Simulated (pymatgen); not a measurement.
# Rb₂CoF₆: X-ray and neutron lines compared

Rb₂CoF₆ in the tetragonal space group I4/mmm; a = 5.880 Å and c = 8.556 Å (computed by DFT). The two patterns below are simulations from the same structure, for Cu Kα₁ radiation (1.5406 Å) and neutrons of 1.494 Å (without magnetic scattering). The axis d doesn’t depend on the wavelength, so lines of the same planes stand at the same place.

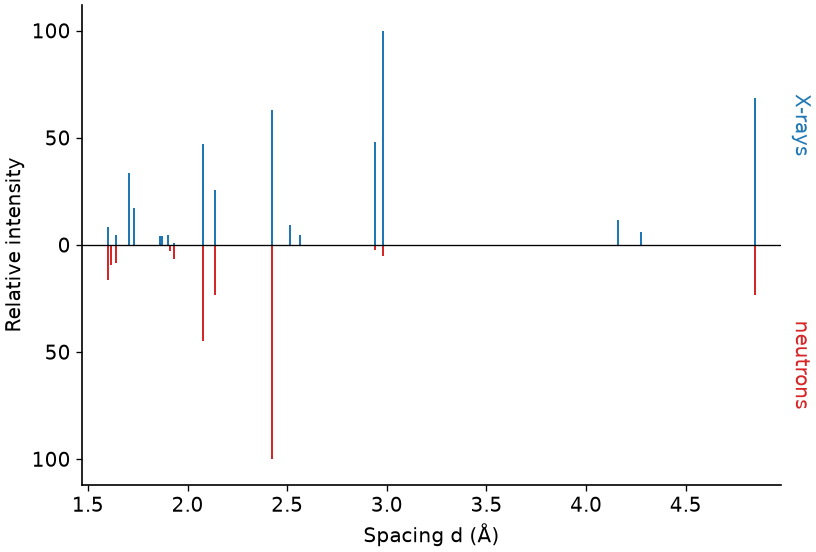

In the range that both cover, (112) (d = 2.982 Å) is the strongest line with X-rays and (202) (d = 2.423 Å) with neutrons. (202) goes from 63 % with X-rays to 100 % with neutrons. (112) goes from 100 % with X-rays to 5 % with neutrons. X-rays scatter from electrons, so Rb with 37 of them outweighs F with 9, and the atoms' scattering falls off towards small d. Neutrons scatter from nuclei, without such a fall-off, and with scattering lengths that have nothing to do with the number of electrons: 7.1 fm for Rb, 2.5 fm for Co and 5.7 fm for F. The X-ray pattern was computed with the atoms at rest, the neutron pattern with B factors of 0.4 to 0.5 Å². Both patterns are scaled to their strongest line in the range shown; lines under about 0.5 % are missing. The structure is taken as given: this run doesn't tell whether it is the form that the compound takes at room conditions.

What the underlying runs cost (pymatgen, Rb2CoF6), all on 1 thread of Arm Neoverse V2, shared host:

| run | wall time |
| --- | --- |
| X-ray powder pattern | 1.3 s |
| neutron powder pattern | 1.4 s |
